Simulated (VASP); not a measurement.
# A single sheet of PtSe2: relaxation and electronic structure, part 2 of 2

Aim: model a single sheet of PtSe2 by a slab and find how far its highest filled level lies below the vacuum.

VASP 6.6.1; PBE with D3(BJ); plane waves and PAW (Se, Pt).

So far. Step 2 (Surface relaxation): The run ended after 3 ionic steps, 0.029 eV below its first step, once the forces on the free atoms met EDIFFG = -0.03.

### 3. Vacuum level and density of states

A static run writes the electrostatic potential without exchange and correlation (LVHAR), which is flat in the vacuum and gives the level to count from. The dipole correction cancels the field that unlike faces would set up across the vacuum.

INCAR reads:

```
SYSTEM = PtSe2
PREC = Normal
ENCUT = 300
EDIFF = 1E-06
NELM = 120
ISMEAR = 0
SIGMA = 0.05
LREAL = .FALSE.
ALGO = Fast
GGA = PE
IVDW = 12
NBANDS = 24
LASPH = .TRUE.
LORBIT = 11
LWAVE = .FALSE.
LCHARG = .TRUE.
IDIPOL = 3
LDIPOL = .TRUE.
DIPOL = 0.5 0.5 0.5
LVHAR = .TRUE.
LVACPOTAV = .TRUE.
LELF = .TRUE.
NEDOS = 1500
```

POSCAR reads:

```
PtSe2
1.0
    3.7240000000      0.0000000000      0.0000000000
   -1.8620000000      3.2250786040      0.0000000000
    0.0000000000      0.0000000000     17.5310000000
Se Pt
2 1
Direct
    0.3333333330      0.6666666670      0.5748992820
    0.6666666670      0.3333333330      0.4251007180
    0.0000000000      0.0000000000      0.5000000000
```

KPOINTS reads:

```
Automatic mesh
0
Gamma
9 9 1
0 0 0
```

KPOINTS_OPT reads:

```
Line mode
14
Line-mode
Reciprocal
  0.00000000   0.00000000   0.00000000 GAMMA
  0.50000000   0.00000000   0.00000000 M

  0.50000000   0.00000000   0.00000000 M
  0.33333333   0.33333333   0.00000000 K

  0.33333333   0.33333333   0.00000000 K
  0.00000000   0.00000000   0.00000000 GAMMA
```

Potentials, in the order of the species: Se and Pt (PBE family, release 64).

The run is started by

```
$ mpirun -np 2 vasp_std
```

Log:

```text
[banner, memory and clock lines left out]
running    2 mpi-ranks, on    1 nodes
 distrk:  each k-point on    2 cores,    1 groups
 distr:  one band on    1 cores,    2 groups

 POSCAR found type information on POSCAR SePt
 POSCAR found :  2 types and       3 ions
 LDA part: xc-table for (Slater+PW92), standard interpolation
 POSCAR, INCAR and KPOINTS ok, starting setup
 FFT: planning ... GRIDC
 FFT: planning ... GRID_SOFT
 FFT: planning ... GRID
 WAVECAR not read
 entering main loop
       N       E                     dE             d eps       ncg     rms          rms(c)
DAV:   1     0.111176476332E+03    0.11118E+03   -0.57170E+03   576   0.447E+02
DAV:   2    -0.619082114446E+01   -0.11737E+03   -0.11070E+03   776   0.122E+02
DAV:   3    -0.150230052649E+02   -0.88322E+01   -0.87545E+01   752   0.370E+01
DAV:   4    -0.151435920079E+02   -0.12059E+00   -0.12056E+00   664   0.486E+00
DAV:   5    -0.151457568513E+02   -0.21648E-02   -0.21648E-02   784   0.638E-01    0.122E+01
RMM:   6    -0.145212738972E+02    0.62448E+00   -0.30686E+00   595   0.746E+00    0.680E+00
RMM:   7    -0.143417298479E+02    0.17954E+00   -0.48619E-01   577   0.304E+00    0.327E+00
RMM:   8    -0.142985495136E+02    0.43180E-01   -0.56521E-02   640   0.125E+00    0.429E-01
RMM:   9    -0.142983248494E+02    0.22466E-03   -0.99621E-03   696   0.495E-01    0.177E-01
RMM:  10    -0.142984336616E+02   -0.10881E-03   -0.90805E-04   742   0.152E-01    0.126E-01
RMM:  11    -0.142985646587E+02   -0.13100E-03   -0.40298E-04   717   0.924E-02    0.636E-02
RMM:  12    -0.142985188981E+02    0.45761E-04   -0.15464E-04   715   0.609E-02    0.998E-03
RMM:  13    -0.142985567704E+02   -0.37872E-04   -0.26778E-05   784   0.230E-02    0.727E-03
RMM:  14    -0.142985758203E+02   -0.19050E-04   -0.77538E-06   778   0.108E-02    0.951E-03
RMM:  15    -0.142985983874E+02   -0.22567E-04   -0.34739E-06   759   0.775E-03    0.129E-02
RMM:  16    -0.142986015885E+02   -0.32012E-05   -0.93740E-07   684   0.381E-03    0.494E-03
RMM:  17    -0.142986085167E+02   -0.69282E-05   -0.34342E-07   667   0.234E-03    0.252E-03
RMM:  18    -0.142986135820E+02   -0.50653E-05   -0.10521E-07   635   0.140E-03    0.593E-04
RMM:  19    -0.142986166201E+02   -0.30381E-05   -0.19131E-08   558   0.837E-04    0.481E-04
RMM:  20    -0.142986185109E+02   -0.18908E-05   -0.19703E-08   540   0.820E-04    0.415E-04
RMM:  21    -0.142986187227E+02   -0.21181E-06   -0.27736E-09   494   0.709E-04
|                                                                             |
|           W    W    AA    RRRRR   N    N  II  N    N   GGGG   !!!           |
|           W    W   A  A   R    R  NN   N  II  NN   N  G    G  !!!           |
|           W    W  A    A  R    R  N N  N  II  N N  N  G       !!!           |
|           W WW W  AAAAAA  RRRRR   N  N N  II  N  N N  G  GGG   !            |
|           WW  WW  A    A  R   R   N   NN  II  N   NN  G    G                |
|           W    W  A    A  R    R  N    N  II  N    N   GGGG   !!!           |
|                                                                             |
|     Did not find any points to average over, which means that no vacuum     |
|     field-free region was found. Please increase the size of  your cell     |
|     in the dimension of the dipole correction to obtain accurate            |
|     workfunction values.                                                    |
|                                                                             |

   1 F= -.15189620E+02 E0= -.15189620E+02  d E =-.115076E-10
 Start KPOINTS_OPT (optional k-point list driver)
k-point batch [1-12\42]
       N       E                     dE             ncg
DAV:   1    -0.376939091350E+03   -0.27715E+04      584
DAV:   2    -0.175821719259E+04   -0.13813E+04      784
DAV:   3    -0.186372834432E+04   -0.10551E+03      704
DAV:   4    -0.186509868911E+04   -0.13703E+01      704
DAV:   5    -0.186512695336E+04   -0.28264E-01      776
DAV:   6    -0.186512777250E+04   -0.81914E-03      728
DAV:   7    -0.186512780804E+04   -0.35539E-04      784
DAV:   8    -0.186512780964E+04   -0.15950E-05      616
DAV:   9    -0.186512780971E+04   -0.76443E-07      488
[...]
k-point batch [37-42\42]
       N       E                     dE             ncg
DAV:   1     0.247647359090E+04   -0.56697E+03      288
DAV:   2     0.178877674900E+04   -0.68770E+03      368
DAV:   3     0.172959624873E+04   -0.59181E+02      376
DAV:   4     0.172886232219E+04   -0.73393E+00      328
DAV:   5     0.172884633967E+04   -0.15983E-01      432
DAV:   6     0.172884602345E+04   -0.31621E-03      376
DAV:   7     0.172884601334E+04   -0.10112E-04      440
DAV:   8     0.172884601294E+04   -0.40002E-06      296
```

Elapsed: 12 s, on 2 MPI ranks of Intel Xeon 6975P-C (Granite Rapids), shared host; peak memory 0.31 GiB; 23 s of CPU time.

From OUTCAR (step 3):

```text
The static configuration has the point symmetry D_3d.

 Found     12 irreducible k-points:

   k-points           NKPTS =     12   k-points in BZ     NKDIM =     12   number of bands    NBANDS=     24

   NELECT =      22.0000    total number of electrons

 E-fermi :  -2.2706

 k-point     1 :       0.0000    0.0000    0.0000
  band No.  band energies     occupation
    ...
      7      -5.3231      2.00000
      8      -3.7257      2.00000
      9      -3.0971      2.00000
     10      -2.4867      2.00000
     11      -2.4866      2.00000
     12       0.4895      0.00000
     13       0.4895      0.00000
     14       2.0351      0.00000
     15       2.8057      0.00000
     16       3.1640      0.00000
    ...

 k-point     2 :       0.1111    0.0000    0.0000
  band No.  band energies     occupation
    ...
      7      -5.4142      2.00000
      8      -4.1308      2.00000
      9      -2.8787      2.00000
     10      -2.5685      2.00000
     11      -2.4922      2.00000
     12      -0.2891      0.00000
     13       0.3064      0.00000
     14       2.4574      0.00000
     15       3.0393      0.00000
     16       3.5997      0.00000
    ...

 Edisp (eV)   -0.89100

  Total      -0.36126    -0.36126    -0.02752    -0.00000     0.00000     0.00000
  in kB      -2.74896    -2.74896    -0.20938    -0.00000     0.00000     0.00000
  external pressure =       -1.90 kB  Pullay stress =        0.00 kB

 POSITION                                       TOTAL-FORCE (eV/Angst)
 -----------------------------------------------------------------------------------
     -0.00000      2.15005     10.07856        -0.000000      0.000000      0.020314
      1.86200      1.07503      7.45244         0.000000     -0.000000     -0.020314
      0.00000      0.00000      8.76550        -0.000000      0.000000      0.000000
 -----------------------------------------------------------------------------------
    total drift:                               -0.000000     -0.000000     -0.000000

  FREE ENERGIE OF THE ION-ELECTRON SYSTEM (eV)
  ---------------------------------------------------
  free  energy   TOTEN  =       -15.1896196476 eV

  energy  without entropy=      -15.1896196476  energy(sigma->0) =      -15.18961965

 vacuum level on the upper side and lower side of the slab         3.208         3.208

 total charge
# of ion       s       p       d       tot
------------------------------------------
    1        1.477   2.246   0.056   3.779
    2        1.477   2.246   0.056   3.779
    3        0.676   0.697   7.984   9.357
--------------------------------------------------
tot          3.630   5.188   8.097  16.915

[... 7 parts as in an earlier step ...]

[... 6 further parts left out ...]
```

This step gave:

```yaml
electronic_cycles: 21
fermi_energy: -2.271 eV
least_gap_on_mesh_and_path: 1.368 eV
least_direct_gap_on_mesh_and_path: 1.555 eV
vacuum_levels: 3.208, 3.208 eV
ionisation_potentials_of_the_upper_and_lower_face: 5.691, 5.691 eV
electron_affinities_of_the_upper_and_lower_face: 4.323, 4.323 eV
```

The electronic bands at the labelled points (eV, zero at the valence-band top; v1 is the highest filled band, c1 the lowest empty one):

```
point     v4     v3     v2     v1    c1    c2    c3    c4
    Γ  -1.24  -0.61   0.00   0.00  2.97  2.97  4.52  5.29
    M  -2.29  -1.95  -1.81  -1.41  2.40  2.72  4.70  6.19
    K  -2.51  -2.24  -0.97  -0.97  1.80  1.80  6.09  8.15
    Γ  -1.24  -0.61   0.00   0.00  2.97  2.97  4.52  5.29
```

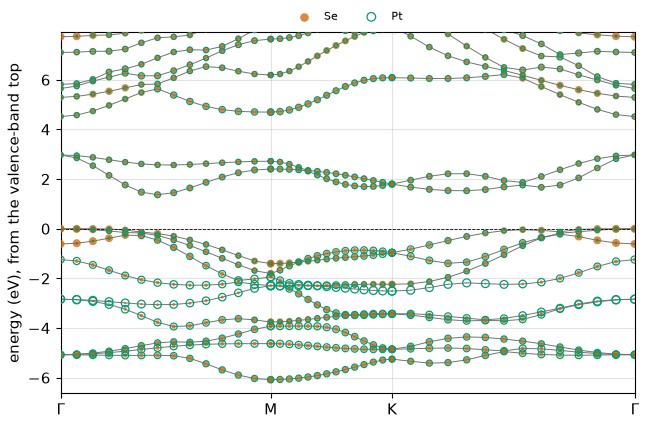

Electronic bands along the path; dots are coloured as in the legend, and their area grows with the weight.

The density of states has structure finer than the step of the table below, so its rows give means over 1 eV, whole bins alone (the curve runs from -12.0 to 9.32 eV). Peaks (eV: height): total -4.8: 9.55, -2.2: 10.3, 8.5: 9.56, 8.9: 10.5; Se s -4.5: 0.155, 6.3: 0.205, 6.8: 0.162, 7.2: 0.161; Se p -4.8: 2.15, -1.3: 2.33, -0.2: 2.98, 2.1: 2.13; Se d 5.8: 0.434, 8.5: 0.523, 8.9: 0.911, 9.2: 0.535; Pt s -5.6: 0.861, 5.2: 0.632, 5.8: 1.22, 6.1: 0.624.

Means over bins of 0.077 eV. Table of density of states by energy, zero at the valence-band top; means over each step; values in states/eV/cell:

```
energy (eV)    total     Se s    Se p     Se d     Pt s     Pt p    Pt d
         -7        0        0       0        0        0        0       0
         -6    0.835   0.0135   0.217  0.00551    0.157  0.00399   0.160
         -5     3.92   0.0563   0.891   0.0315    0.130   0.0601    1.84
         -4     3.09   0.0597   0.707   0.0211   0.0935   0.0962    1.32
         -3     2.09   0.0263   0.303   0.0175   0.0311   0.0434    1.30
         -2     3.26   0.0485   0.480   0.0213    0.144   0.0905    1.93
         -1     2.96   0.0232   0.999   0.0102   0.0103    0.203   0.956
          0     1.84  0.00313   0.868  0.00478   1.7e-4    0.108   0.311
          1    0.189  0.00797  0.0468  0.00303   1.8e-4  0.00119  0.0653
          2     3.19   0.0726    1.07   0.0439  0.00463   0.0178    1.05
          3    0.620   7.1e-5   0.272  0.00910   2.8e-6  0.00119   0.188
          4  0.00960  0.00125  3.7e-5        0   8.8e-4        0  7.3e-5
          5     1.05   0.0364  0.0874   0.0625    0.182   0.0208  0.0287
          6     2.69   0.0660   0.238    0.123    0.274   0.0912  0.0431
          7     2.79   0.0724   0.152    0.122   0.0825    0.129  0.0450
          8     3.43   0.0604   0.153    0.194   0.0263    0.208  0.0496
```

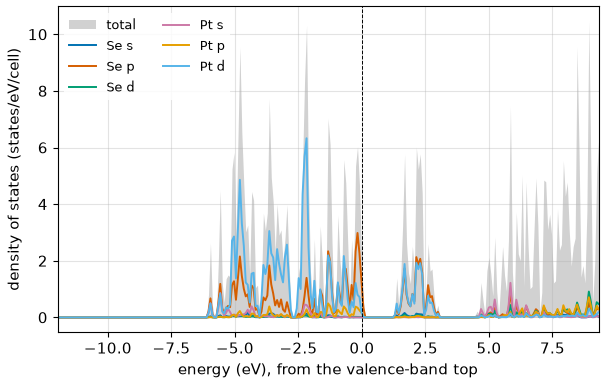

Density of states against energy.

Zero at the Fermi level. The planar average of the electrostatic potential by height:

```
height (Å)  planar average of the electrostatic potential (eV)
         0                                                5.48
         1                                                5.48
         2                                                5.48
         3                                                5.48
         4                                                5.48
         5                                                5.44
         6                                                4.86
         7                                               -4.46
         8                                               -8.45
         9                                               -10.5
        10                                               -7.44
        11                                                2.64
        12                                                5.32
        13                                                5.47
        14                                                5.48
        15                                                5.48
        16                                                5.48
        17                                                5.48
```

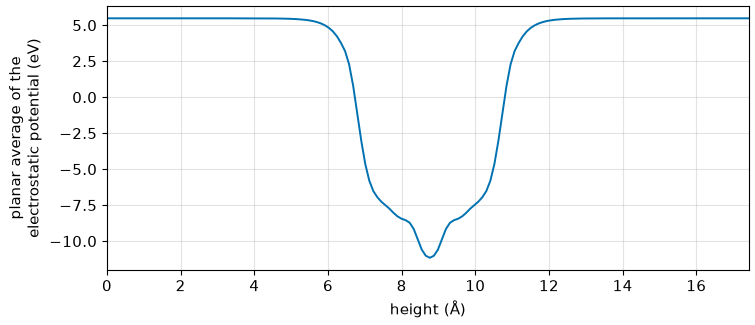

Planar average of the electrostatic potential against height.

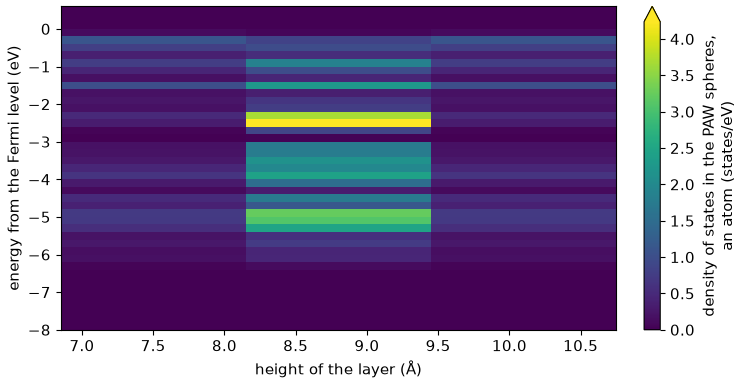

Density of states in the PAW spheres, an atom over height of the layer and energy from the Fermi level.

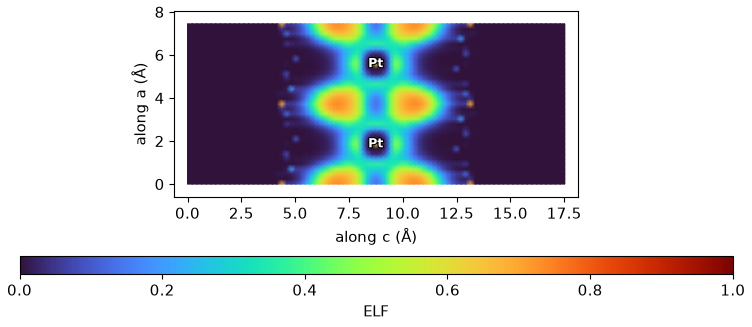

ELF in the ca plane at fractional y = 0.000, with atoms of Pt within 0.2 Å of it. It is the smooth field of the valence electrons, not physical close to the nuclei. The map starts off the cell's origin, so that atoms lie inside it.

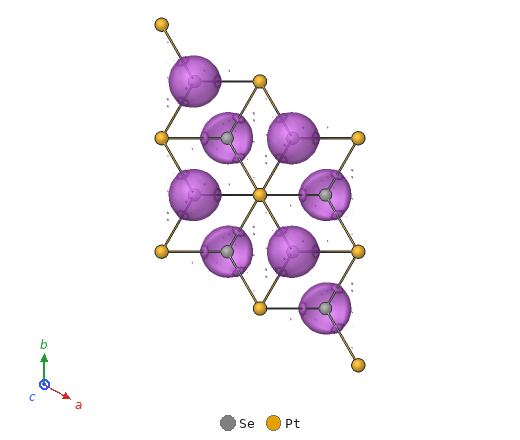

Surface of ELF = 0.85. 2×2×1 cells are drawn.

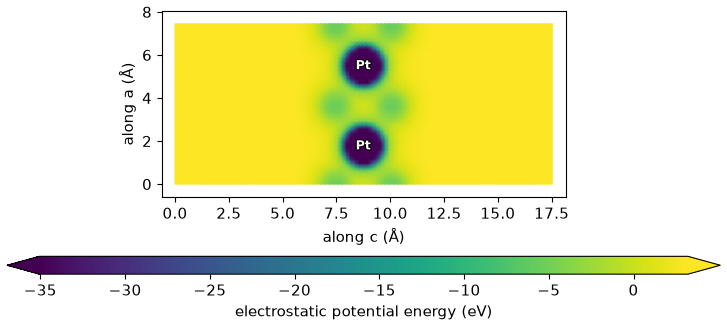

Electrostatic potential energy in the ca plane at fractional y = 0.000, with atoms of Pt within 0.2 Å of it. With pseudopotentials it is smooth inside the atoms' cores, unlike the true potential. The map starts off the cell's origin, so that atoms lie inside it.

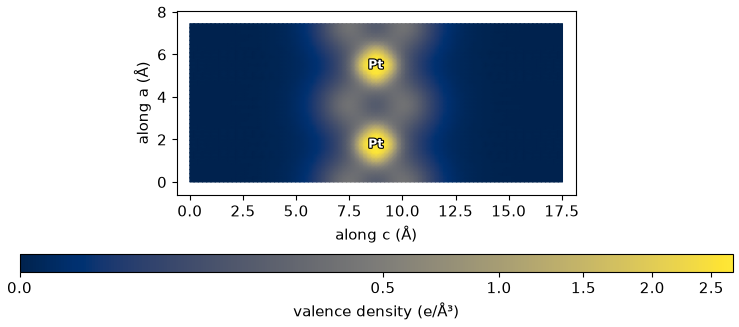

Valence density in the ca plane at fractional y = 0.000, with atoms of Pt within 0.2 Å of it. It is the smooth field of the valence electrons, not physical close to the nuclei. The map starts off the cell's origin, so that atoms lie inside it. The colour scale is stretched toward low values.

The map of layer states is cut here 0.5 eV above the Fermi level, so it leaves out the states above that.

The vacuum level lies 5.69 eV above the highest filled level at the upper face; both faces agree, as the slab has next to no dipole.

The program found no field-free point at its default tolerance, but its printed level agrees with the flat part of the planar average.

### 4. Putting the energies together

This step: slab, PBE + D3(BJ); plane waves and PAW (VASP 6.6.1).

This step runs nothing: it gathers the runs above.

Numbers from this step:

```
ionisation potential at the upper face : 5.691 eV
```

### 5. Results

```yaml
ionisation_potential_of_the_clean_slab: 5.69 eV
```

In words: The ionisation potential is 5.69 eV at both faces. The atom that ends on top (Se) moved outwards by 0.05 Å, counted from the mean of all atoms. Semilocal band edges put the ionisation potential too low and the gap too small. Spin-orbit coupling is left out, which matters for the heavy elements here. The cell in the plane was kept as given and was not relaxed here. The slab has a gap, so the level below the vacuum is counted from the highest filled level.

[Lines on the potential files, build, host, timing and source positions are cut from VASP's logs without a mark.]

[Logs are printed without paths, hosts, clocks, repeated set-up lines and the standing remarks that a program may print on its own settings, such as how far it seeks lower states.]

[Hosts, paths, dates, database ids (printed as entryN), source tags and the programs' standing remarks are cut or masked in the printed files.]

[Runs that stopped without an error message from VASP are left out.]

[In band tables of VASP the shares of atoms and orbitals are scaled to a sum of 1 inside the atoms' spheres.]
